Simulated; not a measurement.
# Mo_Ru (0) in a 24-atom cell of RuS2 (Pa-3), part 2 of 2

Aim: the structure, spin and electronic states of Mo_Ru in RuS2 (Pa-3) with charge 0. The model is a cell of 24 host atoms with 1 Ru taken out and 1 Mo put in.

Plane-wave PAW DFT, PBEsol; relaxation and single points of a defect supercell.

So far: The structure; Relaxing the atoms, PBEsol.

**2. Relaxing the atoms, PBEsol (continued)**

Level of this step: plane-wave PAW DFT, PBEsol; relaxation of all atoms of a defect supercell; PAW set soft_1.

Relaxation path:

```tsv
step	energy less that of the first step (eV)	largest force component (eV/Å)
1	0.0000	1.8509
2	-0.5722	1.2204
3	-0.4875	1.7190
4	-0.8399	0.1331
5	-0.8484	0.0827
6	-0.8458	0.1900
7	-0.8501	0.0280
8	-0.8503	0.0234
9	-0.8505	0.0155
```

Relaxation steps 3, 6 were tried and not accepted.

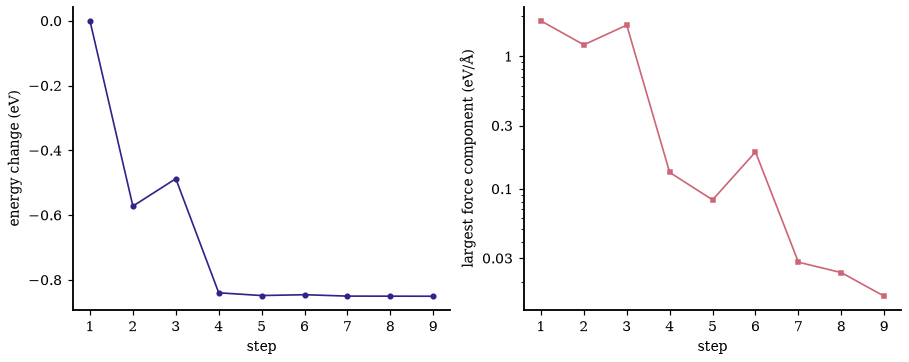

Energy and largest force along the relaxation.

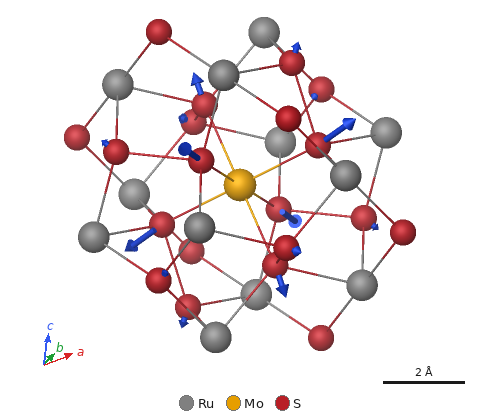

Displacements in the relaxation from the typed sites near the centre, exaggerated, the mean shift taken out; the longest in the cell stands for 0.07 Å.

The atoms that moved most (Å, from the sites as typed, ahead of the random displacement, the mean shift of all atoms taken out):

```tsv
atom	dx	dy	dz	length
S12	0.023	-0.021	0.058	0.066
S21	-0.023	0.021	-0.058	0.066
S14	-0.017	0.054	0.002	0.057
S19	0.017	-0.053	-0.002	0.056
S24	-0.025	-0.014	0.012	0.031
S9	0.025	0.014	-0.012	0.031
S13	-0.006	-0.014	0.002	0.015
S20	0.006	0.013	-0.002	0.015
```

Final coordinates:

```xyz
24
Lattice="0.0000 5.5808 5.5808 5.5808 0.0000 5.5808 5.5808 5.5808 0.0000" Properties=species:S:1:pos:R:3 pbc="T T T"
Ru    5.5882    2.7854    2.7825
Ru    0.0073    2.7854    2.7826
Ru    2.7978    2.7856   -0.0083
Ru    2.7977    2.7856    5.5726
Ru    2.7976   -0.0050    2.7820
Ru    2.7977    5.5757    2.7819
Ru    0.0071   -0.0048   -0.0080
Mo    5.5880    5.5760    5.5732
S     7.7685    6.2243    4.9258
S     2.1508    6.2177    4.9397
S     6.2301    4.9411    2.1404
S     6.2460    4.9197    7.7870
S     4.9475    2.1371    6.2094
S     4.9367    7.7856    6.2099
S     3.4373    3.4239    3.4221
S     9.0129    9.0024    8.9977
S     2.1635    2.1492    2.1477
S     7.7390    7.7276    7.7231
S     6.2395    3.3666    4.9363
S     6.2290    9.0144    4.9363
S     4.9301    6.2317    3.3589
S     4.9464    6.2106    9.0055
S     9.0255    4.9343    6.2054
S     3.4075    4.9274    6.2192
```

The largest force component ends at 0.0155 eV/Å, within the tolerance of 0.02 eV/Å. The energy fell by 0.85 eV, counted from the randomly displaced start.

Neighbours of Mo8 at the end:

```tsv
atom	distance (Å)
S24	2.365
S9	2.365
S19	2.390
S14	2.390
S12	2.401
S21	2.401
S22	3.549
S11	3.550
S10	3.553
S23	3.554
S20	3.555
S13	3.555
```

**3. Single point on the relaxed structure**

The energy is taken again at a 3×3×3 Γ-centred mesh, on the same structure. This run also reports how far each state near the gap is spread, and the spin density at the nuclei.

The sampling is now a 3×3×3 Γ-centred mesh.

Input file q0_M2.point/input.yaml:

```yaml
crystal:
  checkpoint: "../q0_M2.relax.run"
  host: checkpoint
basis:
  ecutwfc: 420
  xc_grid: 2
hamiltonian:
  xc: pbesol
  pseudopotentials: { kind: paw, paw: { folder: soft_1 }, xc_functional: pbe }
kpoints:
  mp_grid: { grid: [3, 3, 3] }
magnetization:
  spin_polarized: true
  initial_magnetization: 2
  spin_locking: { lock_magnetization: hard }
scf:
  occupations: { method: fermi_dirac, width: 0.01 }
  max_iter: 100
output:
  forces: true
  eigenvalues: true
  charged_corrections:
    epsilon: 16.58
    static_epsilon: 20.97
    defect_position: [0.5, 0.5, 0.5]
  eigenstates: { localisation: true }
  populations: true
  efg: {}
  band_densities: [{ bands: [v1, v1] }, { bands: [c1, c1] }]
  write_density: true
  write_potential: true
  volumetric_format: npy
checkpoint:
  read: "../q0_M2.relax.run"
  write: "../q0_M2.point.run"
  compress: false
  write_wavefunctions: false
  write_every: 100000
```

On the command line:

```bash
> dft run input.yaml --threads 4 --pin off --max-ram 15073MiB --backend cpu --events-out ev --progress --plain --runs-dir out
```

Numbers of over 12 decimals in the logs are rounded to 6 here.

What it wrote:

```text
[...]
crystal.checkpoint: the structure is that of <dir>, a `relax` run, at its step 9: its result, under pbesol at a charge of 0 e; 24 atoms read, 1 with a starting moment; crystal.structure_sha256 for this input is
Mo, Ru: output.efg is read without spin–orbit coupling, which moves field gradients at and beside such atoms by some per cent and up to a factor of two; PAW files take it under magnetization.noncollinear and magnetization.spin_orbit
[...]
Crystal: 24 atoms, lattice volume = 347.637 Å³
Basis set: ecut = 420 eV, 6855 PW (Γ), exchange–correlation on 108×108×108 points (8 copies of the dense FFT grid, shifted against one another)
Bands: 136, of which v1, the nominal top of the filled ones, is band 111 counted from 1 (110 counted from 0)
Symmetry: 1 space group operations
[...]
k-points: 14 of 27 (time reversal used)
[...]
Stability of the state it starts from, as read at its close in the collinear treatment: not read negative (Ritz values of 1 − χ₀K, real part plus size of imaginary part, from 0.43 to 0.46, by its mixing steps under no symmetry); [...]
Starting moments: Σ|m| = 2 μB on 1 of 24 sites; this step starts from the density that it was given
[...]
iter 1 solved again at ethr=7.22e-6 eV; its pass at ethr=3.10e-3 eV (dr2=1.60e-2 eV) is discarded
SCF iter   1: F=—  HF=-59786.781408 eV  |F-HF|=—  |Δ(HF+E_count)|=         —  Δρ=2.58e-3 (↑3.45e-4 ↓2.58e-3)  dr2=1.61e-2  dr2_m=5.22e-3  M=2.000 μB ∫|m|=2.127 μB  β_m=0.30  ethr=7.22e-6  ⟨swp⟩=3.4  Hψ=28457  notcnv=0
[...]
spin=Collinear: Kerker preconditioning applied to the charge; magnetization (m = ρ↑ − ρ↓) channel mixes plain (no charge-response kernel on spin).
SCF iter   2: F=—  HF=-59786.782386 eV  |F-HF|=—  |Δ(HF+E_count)|=   9.77e-4  Δρ=2.04e-3 (↑2.71e-4 ↓2.04e-3)  dr2=9.92e-3  dr2_m=3.49e-3  M=2.000 μB ∫|m|=2.126 μB  β_m=0.64  ethr=7.22e-6  ⟨swp⟩=2.1  Hψ=5705  notcnv=0
[...]
SCF iter  12: F=-59786.785415 eV  HF=-59786.785415 eV  |F-HF|=1.38e-9  |Δ(HF+E_count)|=  6.91e-10  Δρ=3.02e-7 (↑2.37e-7 ↓3.02e-7)  dr2=1.98e-9  dr2_m=3.53e-11  M=2.000 μB ∫|m|=2.124 μB  ethr=9.72e-12  ⟨swp⟩=8.4  Hψ=21448  notcnv=0
SCF 1 converged in 12 iterations: F = -59786.785415 eV  dr2 = 1.98e-9
[...]
SCF converged after 12 iterations
[...]
Magnetization: 2.0000 μB (112.0000 up, 110.0000 down)
Absolute magnetization: 2.1235 μB (∫|ρ↑−ρ↓|, with the PAW one-centre terms)
[...]
Per-site moments (μB) at R_I (Å): [(0.034628, 0.958440), (0.037678, 0.951492), (0.034643, 0.951260), [... 21 left out ...]
Free energy (F): -59786.785415 eV
[...]
Internal energy: -59786.782606 eV  (E = F + TS)
E sigma→0 (E₀):  -59786.784011 eV
Entropy (-TS):   -0.002810 eV (-0.117 meV/atom)
Fermi energy:    14.033244 (↑ 13.960727, ↓ 14.033244) eV
[...]
--- Forces (eV/Å), atoms counted from 1 ---
  atom   1  Ru     0.00046219     0.00209688     0.00130777
  atom   2  Ru     0.00098272    -0.00129483    -0.00293394
  [... 5 atoms left out ...]
  atom   8  Mo     0.00096750     0.00118959    -0.00253274
  atom   9  S      0.10985430    -0.02774582    -0.09686588
  atom  10  S     -0.00216412    -0.02940316    -0.03164032
  [... 1 atom left out ...]
  atom  12  S     -0.13832629     0.02491970    -0.17299574
  [... 1 atom left out ...]
  atom  14  S      0.01495615    -0.12720725     0.04233828
  [... 4 atoms left out ...]
  atom  19  S     -0.01424439     0.12257407    -0.04813940
  atom  20  S     -0.02709231     0.02468580    -0.03675149
  atom  21  S      0.13963231    -0.02438595     0.17267709
  atom  22  S      0.02296516     0.02359021     0.05002740
  [... 1 atom left out ...]
  atom  24  S     -0.10907033     0.02880894     0.09833279
  max |Σ_I F_I| component: 2.92e-8 eV/Å
--- PAW observables at the nuclei: V_zz in 10²¹ V/m², potentials from the cell's mean, atoms counted from 1 ---
  [... 14 lines on atoms farther from the defect left out ...]
  atom   8  Mo V_zz =    +5.659138   η = 0.4009   by run symmetry: allowed
            electrostatic potential = -6356.160401 V   contact ρ = 618823.549064 e/Å³   contact ρ_s (e/Å³): all electrons -1.730025, valence -0.615361
  atom   9  S  V_zz =   +14.340671   η = 0.3798   by run symmetry: allowed
[...]
atom  10  S  V_zz =   +13.010329   η = 0.0186   by run symmetry: allowed
[...]
atom  12  S  V_zz =   +14.679425   η = 0.3155   by run symmetry: allowed
[...]
atom  14  S  V_zz =   +14.558048   η = 0.3433   by run symmetry: allowed
[...]
atom  19  S  V_zz =   +14.557510   η = 0.3426   by run symmetry: allowed
[...]
atom  20  S  V_zz =   +13.616824   η = 0.0199   by run symmetry: allowed
[...]
atom  21  S  V_zz =   +14.680117   η = 0.3152   by run symmetry: allowed
[...]
atom  22  S  V_zz =   +13.695667   η = 0.0012   by run symmetry: allowed
[...]
atom  24  S  V_zz =   +14.344281   η = 0.3798   by run symmetry: allowed
[...]
--- Band table (eV; the first three rows and the last of 28) ---
[...]
[... further k-points left out ...]
--- Löwdin populations: 24 sites ---
  site symbol       q [e]    m [muB]
     0     Ru     15.9301     0.0399
     1     Ru     15.9268     0.0462
  [... 5 atoms left out ...]
     7     Mo     13.8411     1.5449
     8      S      5.9001     0.0008
     9      S      5.9043     0.0098
  [... 1 atom left out ...]
    11      S      5.9013    -0.0031
  [... 1 atom left out ...]
    13      S      5.8986     0.0017
  [... 4 atoms left out ...]
    18      S      5.8987     0.0017
    19      S      5.8920     0.0161
    20      S      5.9015    -0.0031
    21      S      5.8927     0.0234
  [... 1 atom left out ...]
    23      S      5.8997     0.0008
  spilling = 0.010427 (of n_electrons = 222.000000)
--- Band densities, each state counted as filled ---
  window                                       electrons  max residual (eV)  cut levels
  bands: [v1, v1]                    1.000000 + 1.000000             2.5e-4           0
  bands: [c1, c1]                    1.000000 + 1.000000             2.4e-4           0
```

Wall time 2.1 min (4 threads of Arm Neoverse V1, shared host); peak memory 1.8 GiB.

Under PBEsol at a 3×3×3 Γ-centred mesh the largest force component on this structure is 0.17 eV/Å, so it isn't at rest in these settings.

States next to the filling edge at the first k-point, on the run's own zero (eigenstates.tsv). The participation number counts the atoms that a state is spread over, of 24; bands count from 0.

```tsv
spin	band	energy (eV)	occupation	participation	largest share on	share
down	105	12.986	1.00	10.0	Ru2	0.16
down	106	13.125	1.00	9.1	Ru4	0.18
down	107	13.139	1.00	9.1	Ru6	0.22
down	108	13.203	1.00	8.8	Ru7	0.17
down	109	13.917	1.00	4.4	Mo8	0.45
down	110	13.991	0.99	4.3	Mo8	0.46
down	111	14.069	0.03	18.2	S15	0.06
down	112	14.401	0.00	3.7	Mo8	0.50
down	113	15.959	0.00	11.2	Ru2	0.12
down	114	16.063	0.00	11.8	Ru6	0.14
down	115	16.186	0.00	10.5	S17	0.14
up	106	13.046	1.00	8.8	Ru1	0.19
up	107	13.057	1.00	9.0	Ru6	0.23
up	108	13.102	1.00	10.0	Ru4	0.13
up	109	13.378	1.00	4.4	Mo8	0.44
up	110	13.465	1.00	4.4	Mo8	0.44
up	111	13.522	1.00	4.7	Mo8	0.42
up	112	14.052	0.00	18.2	S15	0.06
up	113	15.925	0.00	11.2	Ru2	0.12
up	114	15.963	0.00	12.2	Ru6	0.12
up	115	16.145	0.00	12.3	Ru7	0.17
up	116	16.156	0.00	12.4	Ru7	0.17
```

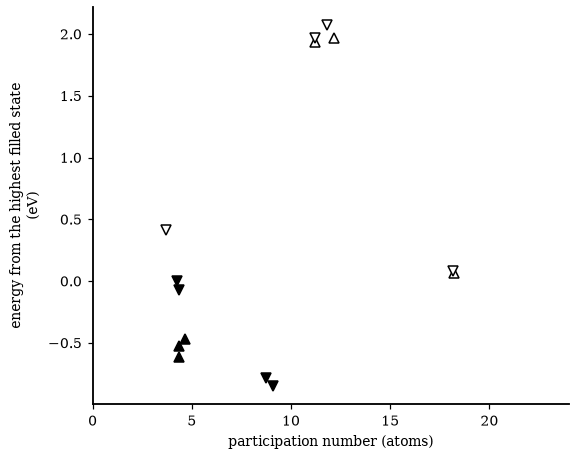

States next to the filling edge at the first k-point: energy against spread. Filled marks are occupied, open marks empty; triangles up and down are the spins.

Löwdin populations of the atoms near the centre, and their excess over far atoms of the same element, which can also hold differences between inequivalent host sites (the log counts sites from 0):

```tsv
atom	distance from the centre (Å)	electrons	excess
Mo8	0.01	13.841	-
S24	2.36	5.900	0.004
S9	2.37	5.900	0.005
S14	2.38	5.899	0.003
S12	2.40	5.901	0.006
S19	2.40	5.899	0.003
S21	2.41	5.902	0.006
S22	3.54	5.893	-0.003
```

The largest moments in the atoms' spheres: Mo8 0.97, Ru7 0.05, Ru5 0.04, Ru2 0.04, Ru3 0.03, Ru1 0.03 μB.

Contact couplings A = (2/3) μ0 ge μB gN μN ρs / (2S h), for each element's most abundant magnetic isotope:

```tsv
atom	isotope	distance from the centre (Å)	contact spin density (e/Å³)	A (MHz)
Mo8	95Mo	0.01	-1.73	37.5
Ru5	101Ru	3.94	0.179	-3.1
Ru4	101Ru	3.94	0.177	-3.0
Ru3	101Ru	3.94	0.175	-3.0
S24	33S	2.36	-0.104	-2.6
S9	33S	2.37	-0.103	-2.6
Ru1	101Ru	3.94	0.153	-2.6
S21	33S	2.41	-0.102	-2.6
S12	33S	2.40	-0.102	-2.6
S19	33S	2.40	-0.0955	-2.4
```

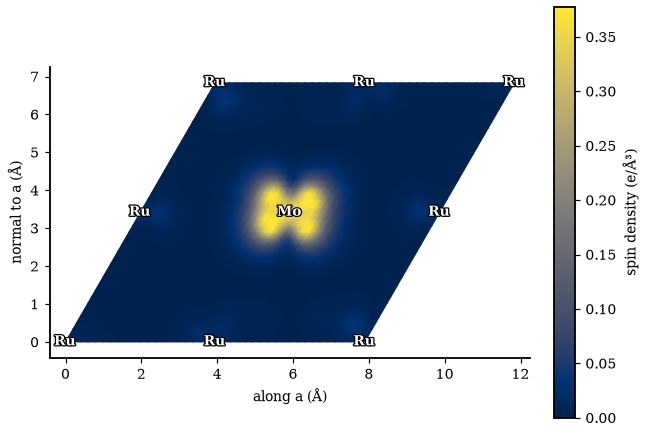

Spin density in the ac plane at fractional y = 0.500, through the centre, with atoms of Ru and Mo within 0.45 Å of it.

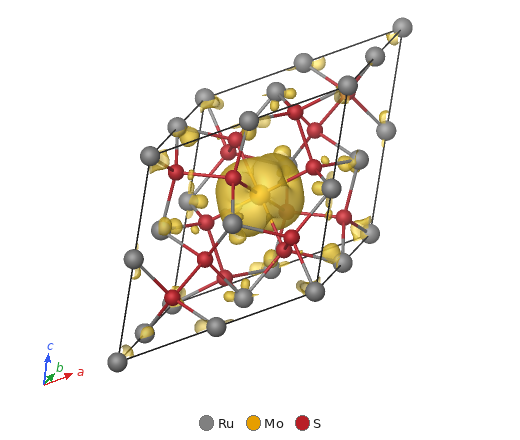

Surface of spin density = 0.017 e/Å³, which holds about 70 % of the integral of its size. Bonds to atoms that aren't drawn are left out.

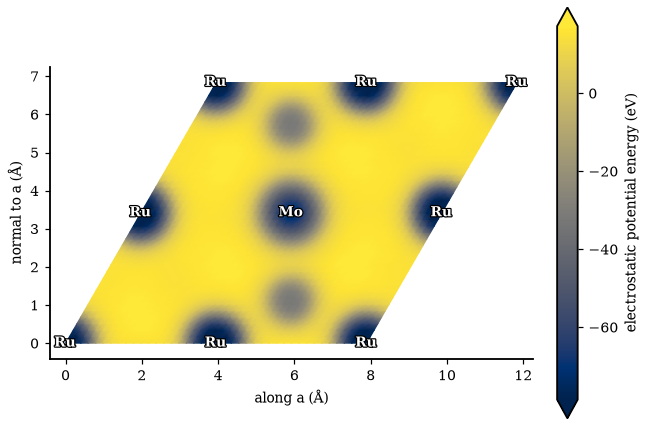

Electrostatic potential energy in the ac plane at fractional y = 0.500, through the centre, with atoms of Ru and Mo within 0.45 Å of it. With pseudopotentials it is smooth inside the atoms' cores, unlike the true potential.

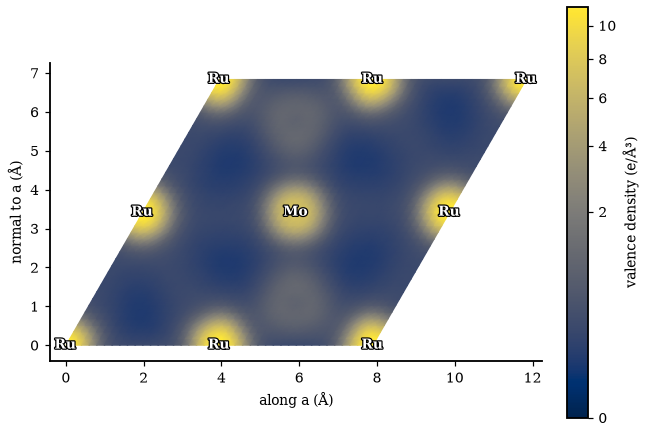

Valence density in the ac plane at fractional y = 0.500, through the centre, with atoms of Ru and Mo within 0.45 Å of it. It is the smooth field of the valence electrons, not physical close to the nuclei. The colour scale is stretched toward low values.

**4. A series in k-mesh**

Input file q0_M2.s0/input.yaml:

```yaml
crystal:
  checkpoint: "../q0_M2.relax.run"
  host: checkpoint
basis:
  ecutwfc: 420
  xc_grid: 2
hamiltonian:
  xc: pbesol
  pseudopotentials: { kind: paw, paw: { folder: soft_1 }, xc_functional: pbe }
kpoints:
  mp_grid: { grid: [1, 1, 1] }
magnetization:
  spin_polarized: true
  initial_magnetization: 2
  spin_locking: { lock_magnetization: hard }
scf:
  occupations: { method: fermi_dirac, width: 0.01 }
  max_iter: 100
output:
  forces: true
  eigenvalues: true
  charged_corrections:
    epsilon: 16.58
    static_epsilon: 20.97
    defect_position: [0.5, 0.5, 0.5]
checkpoint:
  read: "../q0_M2.relax.run"
  write: "../q0_M2.s0.run"
  compress: false
  write_wavefunctions: false
  write_every: 100000
```

Single points on the same structure, on Arm Neoverse V1, shared host:

```tsv
setting	threads	energy less the last (eV)	largest force (eV/Å)	SCF cycles	time	peak memory (GiB)
1x1x1 Gamma	4	-5.0380	0.465	13	5.8 s	0.64
1x1x1 quarter point	4	-2.3594	0.401	12	10 s	0.83
1x1x1 zone corner	4	0.6424	0.485	12	6 s	0.75
2x2x2 Gamma	4	0.3007	0.182	11	27 s	1.5
3x3x3 Gamma	4	0.0000	0.173	12	1.8 min	1.8
```

From the caveats of place-levels on the PBEsol run of this state at a 3×3×3 Γ-centred mesh, each cut to its opening words:

- charge 0 (2 μB): its alignment with the host at atomic sites is doubtful: the cell is too small to show whether the defect's potential has decayed: take a larger one

**5. Outcome**

* charge: 0
* total moment: 2.00 μB, locked in the input
* energy gained in the first finished relaxation of this state as set up: 0.85 eV, from the randomly displaced start
* largest displacement from the ideal sites: 0.07 Å
* neighbours of Mo8: S 2.36, S 2.37, S 2.39, S 2.39, S 2.40, S 2.40 Å
* move of Mo8 off its site: 0.00 Å
* states at the filling edge: filled in part
* largest moment in an atom's sphere: 0.97 μB on Mo8

In words: At charge 0 the cell relaxes by 0.85 eV from its start (a figure that depends in part on that start) in its first finished relaxation; after the last one (PBEsol) atoms stand up to 0.07 Å from the ideal sites. place-levels (PBEsol) holds charge 0 at 2 μB (lowest) and 0 μB (0.03 eV over the lowest), and puts (+1/0) at 0.20 eV and (0/−1) at 0.51 eV above the valence top, with a gap of 0.48 eV. The energy fell by 0.850 eV from the randomly displaced start; against the sites as typed, S12 ends farthest off, by 0.07 Å, once the mean shift is taken out. Under PBEsol at a 3×3×3 Γ-centred mesh, some levels at the filling edge are filled in part, under a smearing of 0.01 eV. What this leaves open: the images are only 7.9 Å apart; PBEsol makes the gap too small and tends to spread out bound carriers; spin–orbit coupling, which can matter with heavy atoms, is left out; force components of up to 0.17 eV/Å remain in a run at the final settings.

[Logs are printed without paths, hosts, clocks, repeated set-up lines and the standing remarks that a program may print on its own settings, such as how far it seeks lower states.]

[Hosts, paths, dates, database ids (printed as entryN), source tags and the programs' standing remarks are cut or masked in the printed files.]

[A defect's name tells the site on which it was built; relaxed atoms can leave that site.]

[For some hosts the program warned that the k-mesh of the response run may be too coarse for force constants and the static dielectric constant; such warnings are not shown here.]
